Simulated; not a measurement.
# TmSb: what the fields show

The calculation's input:

```
crystal:
  lattice:
    - [0.0, 3.0322114632, 3.0322114632]
    - [3.0322114632, 0.0, 3.0322114632]
    - [3.0322114632, 3.0322114632, 0.0]
  atoms:
    - { symbol: Tm, position: [0.5, 0.5, 0.5], spin: 2.0 }
    - { symbol: Sb, position: [0.0, 0.0, 0.0] }
hamiltonian:
  xc: pbe
  pseudopotentials: { kind: paw }
magnetization:
  spin_polarized: true
kpoints:
  mp_grid: { grid: [8, 8, 8] }
scf:
  occupations: { method: fermi_dirac, width: 0.05 }
output:
  forces: true
  stress: true
  eigenvalues: true
  write_density: true
  write_potential: true
  elf: true
  volumetric_format: npy
```

Run with:

```sh
dft run input.yaml --threads 2 --pin off --max-ram 5120MiB --backend cpu --events-out ev --progress --plain --runs-dir out
```

Below, planes, directions and counts refer to the conventional cell (a = 6.06 Å, b = 6.06 Å, c = 6.06 Å, α = 90.00°, β = 90.00°, γ = 90.00°).

Space group Fm-3m; computed pressure about 5 GPa in this cell; the SCF solution may not be the lowest one; no Hubbard U on the f states and no spin–orbit coupling; the program warned that a lower state may break the symmetry and an open shell was started evenly filled; spin-polarised.

Method: Kohn-Sham DFT of a periodic cell, PBE, built-in PAW.

In a PAW calculation such maps are meaningful between the atoms, not at the nuclei.

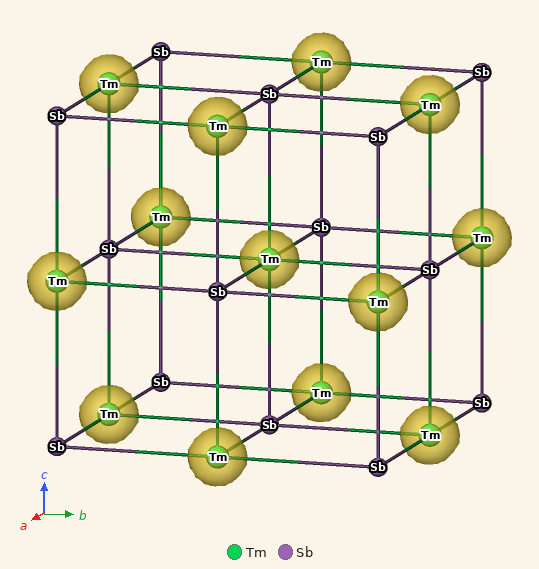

Figure 1. Isosurfaces of the magnetisation density (up minus down) at +0.6 (yellow) and −0.6 e/Å³ (cyan), seen slightly off an axis. Sticks mark near contacts.

> Describe the spin distribution.

The spin density sits on Tm: +1.5 μB (×4) in one cell of 8 atoms: parallel moments, as they must be, since the calculation's own cell holds one magnetic site. The cell of the calculation (2 atoms) carries 1.5 μB of net spin moment. Only one sign reaches the isovalue.

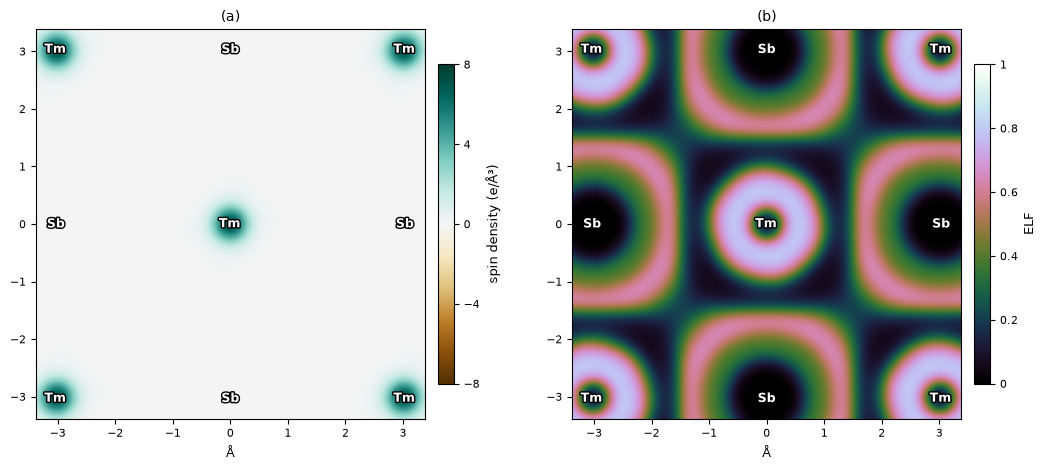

Figure 2. (a) spin density; (b) electron localisation function on the (010) plane of the conventional cell.

> Describe what can be read from this map.

The section cuts through Tm and Sb sites.
Tm–Sb (3.03 Å): the ELF peaks at about 0.60 in the valence shell of Sb, 1.3 Å from its nucleus, and is about 0.40 at the midpoint.
The features right at Tm lie inside the PAW spheres, where the map follows smoothed inner orbitals and isn't to be read closely.
